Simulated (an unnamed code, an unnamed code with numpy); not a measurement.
# ZnO: Seebeck coefficient, 300 K against p-type doping, fitted and tested on a withheld row

System: ZnO, 2 Zn and 2 O in the cell, space group P6_3/mmc. Cell as run: a = 3.240, b = 3.240, c = 6.261 Å, angles 90.0, 90.0, 120.0°, 4 atoms. From the study “Band extrema and thermoelectric coefficients of ZnO”.

Method: DFT PBEsol, scalar-relativistic, plane waves, PAW; PAW set soft_1 (unnamed code). Settings shared by all rows: cutoff 600 eV. Semilocal functionals usually give gaps that are too small, and light masses that are too light along with them.

Boltzmann transport in rigid bands with a constant relaxation time, without phonon drag. Mean of the diagonal.

Computed values, one withheld:

| p-type doping (cm⁻³) | Seebeck coefficient, 300 K (μV/K) |
| --- | --- |
| 1.000e17 | 896.3 |
| 1.000e18 | 698.2 |
| 3.000e18 | 603.5 |
| 1.000e19 | 499.8 |
| 3.000e19 | ? |
| 1.000e20 | 302.2 |
| 3.000e20 | 209.3 |
| 1.000e21 | 112.9 |

**Question.** What Seebeck coefficient, 300 K should the row at p-type doping = 3.000e19 cm⁻³ hold? Fit a suitable law to the other rows.

**Law.** For a non-degenerate semiconductor the Seebeck coefficient moves by (k/e) ln 10 = 198 μV/K for each decade of carriers, a straight line in log10 n. Only rows with |S| over 200 μV/K (a picked bound, near the onset of degeneracy) and past any maximum of |S| are used. In symbols, S = c0 + c1 log10 n, with Seebeck coefficient, 300 K in μV/K.

**Fit.** Least squares on 6 rows: the means are 18.8257 for log10 n and 534.883 for the value; the sums about the means are Sxx = 8.27271 and Sxy = -1635.61. So c1 = Sxy/Sxx = -197.711 and c0 = 534.883 − c1 × 18.8257 = 4256.93.

| p-type doping (cm⁻³) | log10 n | computed | fit | computed − fit |
| --- | --- | --- | --- | --- |
| 1.000e17 | 17 | 896.3 | 895.84 | 0.46 |
| 1.000e18 | 18 | 698.2 | 698.13 | 0.07 |
| 3.000e18 | 18.477 | 603.5 | 603.82 | -0.32 |
| 1.000e19 | 19 | 499.8 | 500.42 | -0.62 |
| 1.000e20 | 20 | 302.2 | 302.71 | -0.51 |
| 3.000e20 | 20.477 | 209.3 | 208.40 | 0.90 |

The slope is -198 μV/K a decade, 100 % of the non-degenerate 198.

**Prediction.** At p-type doping = 3.000e19 cm⁻³, log10 n = 19.477, so the law predicts 406.11 μV/K. The computed value is 405.3 μV/K, 0.81 below the prediction (0.2 % of it). The row lies between fitted rows, so this is an interpolation. The miss is 1.5 times the rms residual of the fit, 0.54.

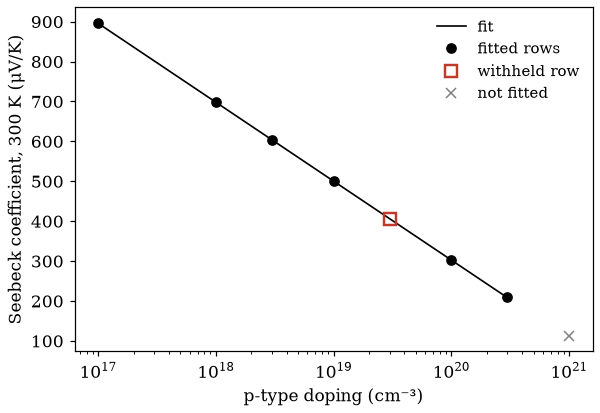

The rows, the fitted law and the withheld row.

Wall times in the study that this comes from, which may hold more runs than are used here (unnamed code, PBEsol, ZnO, 4 atoms, cutoff 600 eV), all on 8 threads of Arm Neoverse V2, shared host:

| run | k-mesh | dense mesh | runs | wall time |
| --- | --- | --- | --- | --- |
| SCF | 6×6×4 | – | 1 | 0.59 s |
| cell relaxation | 9×9×4 | – | 3 | 1.4 to 5.5 s each |
| SCF, dense-mesh levels and bands, from a saved state | 9×9×4 | 18×18×8 | 1 | 2.6 s |
| SCF and states at listed k-points, from a saved state | 9×9×4 | – | 1 | 1.7 s |

Each time is that of one step. Some steps read the files of earlier runs, which need not all be listed here.

[Hosts, paths, dates, database ids (printed as entryN), source tags and the programs' standing remarks are cut or masked in the printed files.]
